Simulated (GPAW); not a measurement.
# InS (Pnnm): changed settings of a GW run in GPAW

Aim: change inputs of a GW run on InS (Pnnm) and see what moves.

Program: GPAW 26.7.0. Level of theory: LDA and many-body steps on it, plane waves. Results are calculated unless marked as measured.

The database entry behind the starting cell differs from later determinations by our own check (old, unrefined inner coordinates), so it need not match the best structure at ambient conditions.

### 1. The structure

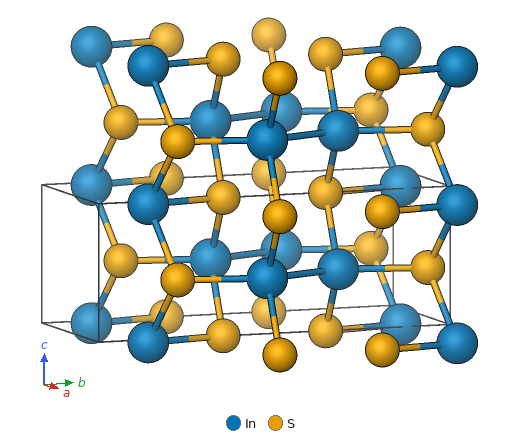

The cell as given, slightly off an axis (indium blue, sulfur orange). 2×1×2 cells are drawn. Some periodic images of atoms are drawn too.

Structure file:

```cif
data_structure
_symmetry_space_group_name_H-M 'Pnnm'
_symmetry_Int_Tables_number 58
_cell_length_a 4.4430
_cell_length_b 10.6420
_cell_length_c 3.9400
_cell_angle_alpha 90.000
_cell_angle_beta 90.000
_cell_angle_gamma 90.000
_cell_volume 186.29
loop_
_atom_site_label
_atom_site_type_symbol
_atom_site_symmetry_multiplicity
_atom_site_Wyckoff_symbol
_atom_site_fract_x
_atom_site_fract_y
_atom_site_fract_z
_atom_site_occupancy
In1 In 4 g 0.12500 0.12100 0.00000 1
S1 S 4 g 0.99500 0.35500 0.00000 1
```

The cell and positions come from the Crystallography Open Database and are kept as given unless a step says otherwise.

### 2. Base

This step: GPAW 26.7.0; G0W0 on LDA, plane waves, PAW.

Now the one-shot GW correction: screening in the RPA, then the self-energy of the levels asked for.

The input, run.py:

```python
import json
import numpy as np
from gpaw.mpi import world
from gpaw.response.g0w0 import G0W0

gw = G0W0('full.gpw',
    filename='gw',
    kpts=[0, 15, 17],
    bands=(36, 40),
    ecut=30,
    nbands=69,
    integrate_gamma='WS',
    ppa=True)
gw.calculate()
res = {mode: {k: v for k, v in r.items() if k != 'sigma_eskwn'}
       for mode, r in gw.all_results.items()}

if world.rank == 0:
    with open('result.json', 'w') as f:
        json.dump(res, f, default=lambda x: x.tolist())
```

The run is started by

```console
$ mpirun -n 8 gpaw python run.py
```

Numbers of over 12 decimals in the logs are rounded to 6 here.

Log:

```text
Using integrator: PointIntegrator
FrequencyGridDescriptor(from 0.000+0.000j to 0.000+27.211j eV, 2 points)
Nonperiodic BCs:  [False False False]
Using integrator: PointIntegrator
FrequencyGridDescriptor(from 0.000+0.000j to 0.000+27.211j eV, 2 points)
Nonperiodic BCs:  [False False False]
  ___  _ _ _
 |   || | | |
 | | || | | |
 |__ ||_____|
 |___|

BZ k-points: Symmetries present (total): 4

  [... matrices ...]
32 k-points: 4 x 2 x 4 Monkhorst-Pack grid + [1/8,1/4,1/8]
18 k-points in the irreducible part of the Brillouin zone
       k-points in crystal coordinates                weights
   0:     0.00000000    0.00000000    0.00000000          1/32
   1:     0.00000000    0.00000000    0.25000000          2/32
   2:     0.00000000    0.00000000    0.50000000          1/32
   3:     0.00000000    0.50000000    0.00000000          1/32
   4:     0.00000000    0.50000000    0.25000000          2/32
   5:     0.00000000    0.50000000    0.50000000          1/32
   6:     0.25000000    0.00000000    0.00000000          2/32
   7:     0.25000000    0.00000000    0.25000000          4/32
   8:     0.25000000    0.00000000    0.50000000          2/32
   9:     0.25000000    0.50000000    0.00000000          2/32
          ...
  17:     0.50000000    0.50000000    0.50000000          1/32

Distributing spins, k-points and bands (1 x 3 x 4) over 8 processes
Number of blocks: 1

Quasi particle states:
k-points (IBZ indices): [0, 15, 17]
Band range: (36, 40)
  [... matrices ...]
Computational parameters:
Plane wave cut-off: 30 eV
Number of bands: 69
Coulomb cutoff: None
Broadening: 0.1 eV

fxc modes: GW
Kernel: RPA
Using Godby-Needs plasmon-pole approximation:
  Fitting energy: i*E0, E0 = 1.000 Hartree
Summing all q:

Calculating screened Coulomb potential
No Coulomb truncation
FrequencyGridDescriptor(from 0.000+0.000j to 0.000+27.211j eV, 2 points)
Removing empty qpoint cache files...

Calculating chi0 body with:
    Ground state adapter containing:
    Number of spins: 1
    Number of kpoints: 32
    Number of irreducible kpoints: 18
    Number of completely occupied states: 38
    Number of partially occupied states: 38
    Occupied states memory: 15.029296875 M / cpu

    Linear response parametrization:
    q_c: [0.0, 0.0, 0.0]
    Number of frequency points: 2
    Planewave cutoff: 30.0
    Number of bands: 69
    Number of planewaves: 69
    Broadening (eta): 1e-06
    comm.size: 8
    kncomm.size: 8
    blockcomm.size: 1

    Memory estimate of potentially large arrays:
        chi0_wGG: 0.145294 M / cpu
Integrating chi0 body.

Symmetries of q_c:
    Direct symmetries (Uq -> q): 4
    Indirect symmetries (TUq -> q): 0
In total 4 allowed symmetries.

  [... matrices ...]
18 groups of equivalent kpoints. 43.75% reduction.

Integral kind: response function
Integrating chi0 head and wings.

Symmetries of q_c:
    Direct symmetries (Uq -> q): 4
    Indirect symmetries (TUq -> q): 0
In total 4 allowed symmetries.

  [... matrices ...]
18 groups of equivalent kpoints. 43.75% reduction.

Integral kind: response function wings

Calculating chi0 body with:
    Ground state adapter containing:
    Number of spins: 1
    Number of kpoints: 32
    Number of irreducible kpoints: 18
    Number of completely occupied states: 38
    Number of partially occupied states: 38
    Occupied states memory: 15.029296875 M / cpu

    Linear response parametrization:
[... the further q-points ...]

Results:
f:      Occupation numbers
eps:     KS-eigenvalues [eV]
vxc:     KS vxc [eV]
exx:     Exact exchange [eV]
sigma:   Self-energies [eV]
dsigma:  Self-energy derivatives
Z:       Renormalization factors
qp:      QP-energies [eV]

k-point 0 (0): (0.000, 0.000, 0.000)                GW
band       f     eps     vxc     exx   sigma  dsigma       Z      qp
                                                                   GW
  36   1.000   4.148 -15.921 -18.374   3.264  -0.293   0.773   4.776
  37   1.000   4.381 -14.976 -16.378   2.407  -0.278   0.782   5.167
  38   0.000   6.497 -15.385 -11.804  -1.524  -0.247   0.802   8.146
  39   0.000   7.645 -16.044 -11.872  -1.923  -0.266   0.790   9.422

k-point 1 (15): (0.500, 0.500, 0.000)                GW
band       f     eps     vxc     exx   sigma  dsigma       Z      qp
                                                                   GW
  36   1.000   5.205 -15.464 -16.749   2.331  -0.266   0.790   6.031
  37   1.000   5.205 -15.464 -16.749   2.340  -0.266   0.790   6.039
[...]
k-point 2 (17): (0.500, 0.500, 0.500)                GW
band       f     eps     vxc     exx   sigma  dsigma       Z      qp
                                                                   GW
[...]
37   1.000   4.326 -14.782 -16.718   2.769  -0.278   0.782   4.977
  38   0.000   6.232 -14.521 -10.528  -1.859  -0.242   0.805   7.950
  39   0.000   6.232 -14.521 -10.528  -1.864  -0.242   0.805   7.945
```

Run time: 56 s. Hardware: 8 MPI ranks of Intel Xeon Platinum 8259CL at 2.50GHz (Skylake/Cascade Lake), shared host; peak memory 3.5 GiB; 7.4 min of CPU time.

This step gave:

```
G0W0 gap on the points computed              : 1.907 eV
least direct G0W0 gap on the computed points : 2.574 eV
Z at the valence top                         : 0.7901
Z at the conduction bottom                   : 0.8050
starting gap on the mesh                     : 1.027 eV
k of the valence top                         : 0.5, 0.5, 0
k of the conduction bottom                   : 0.5, 0.5, 0.5
```

The gap on the mesh goes from 1.03 eV to 1.91 eV, a correction of +0.88 eV.

### 3. Unknown treatment of q = 0

run.py, as its differences from that of step 2:

```diff
@@ -9,5 +9,5 @@
     bands=(36, 40),
-    ecut=30,
-    nbands=69,
-    integrate_gamma='WS',
+    ecut=40,
+    nbands=107,
+    integrate_gamma='analytic',
     ppa=True)
```

The run is started by

```console
$ mpirun -n 8 gpaw python run.py
```

Log:

```text

--- the script ended with ---
KeyError: 'analytic'
```

The job ended after 12 s (8 MPI ranks; peak memory 0.97 GiB).

The run stopped with an error after 12 s.

The fault put into this input: unknown treatment of q = 0.

### 4. The runs together

Times are wall times on 8 MPI ranks of Intel Xeon Platinum 8259CL at 2.50GHz (Skylake/Cascade Lake), shared host, good to a factor of about two.

| run | mesh | bands | screening cutoff (eV) | DFT gap (eV) | gap on the mesh (eV) | direct (eV) | time |
| --- | --- | --- | --- | --- | --- | --- | --- |
| base | 4×2×4 | 69 | 30 | 1.027 | 1.907 | 2.574 | 56 s |

### 5. Summary of results

```json
{
 "base": "1.907 eV",
 "known limits": "not at the basis limit; no spin-orbit coupling; coarse k mesh"
}
```

Bands and cutoff are finite, so the gap is not at the basis limit. The miss can reach some tenths of an eV and take either sign; the mesh is an error of its own. These stock PAW sets were not made for GW. In the G0W0 run levels were corrected at 3 k points alone, so a gap called «on the mesh» is the least over those, and an edge elsewhere would be missed. A denser mesh or path gives a starting gap of 0.92 eV: the GW mesh misses a band edge, so its gaps are not the fundamental one. The 4×2×4 mesh is coarse for this cell, which bears on the long-range parts of exchange and screening. Mesh or cutoff lie under what a gap needs, so these runs test behaviour and cost; their gaps are not to be quoted. The many-body steps are scalar-relativistic: spin-orbit coupling is not in them.

[Paths, hosts, dates, memory and timing lines, banners, echoed tables and standing remarks are left out of the program output.]

[Logs are printed without paths, hosts, clocks, repeated set-up lines and the standing remarks that a program may print on its own settings, such as how far it seeks lower states.]

[Runs of the session that timed out or met a known fault of the program may be left out.]

[Hosts, paths, dates, database ids (printed as entryN), source tags and the programs' standing remarks are cut or masked in the printed files.]
